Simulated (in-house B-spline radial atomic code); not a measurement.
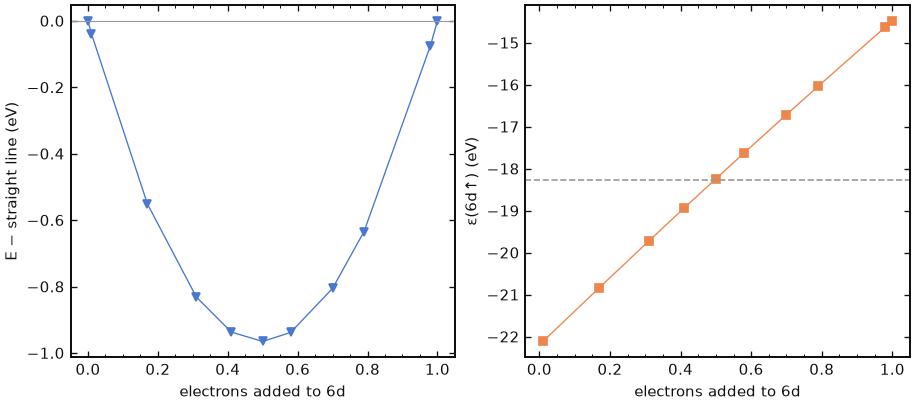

Level of theory: scalar-relativistic (spin-free one-electron X2C) PW91, spin-polarised, spherical fractional occupations, Fermi nucleus, basis-set limit. Computed with an in-house B-spline radial code. The occupation of the 6d shell is varied from Pa³⁺ ([Rn] 5f2 (high spin)) to Pa²⁺ ([Rn] 5f2 6d1 (high spin)), with spherical fractional occupations. The plot shows the total energy less the straight line between the end points, and the eigenvalue of 6d↑ (the dashed line is minus the energy to take the whole electron out).

Is the energy convex or concave in the occupation, and by how much?

Answer. The curve is convex (below the straight line), with the largest deviation among the points computed, −0.97 eV, at 0.5. The end points differ by 18.3 eV, the energy to take the electron out. The eigenvalue, which is the slope of the energy (Janak's theorem), moves from −22.1 eV at 0.01 to −14.5 eV at 1; for a straight line it would stay constant, and a parabola would sag by an eighth of this change, scaled to a whole electron, 0.96 eV. Convexity is the mark of the delocalisation error, which puts fractional charges too low; for p, d and f shells the spherical spreading of the fraction adds to it.

Cost: 11 timed runs behind this needed 0.26 to 0.27 s of wall time each (median 0.27 s), on one thread (processor not recorded).
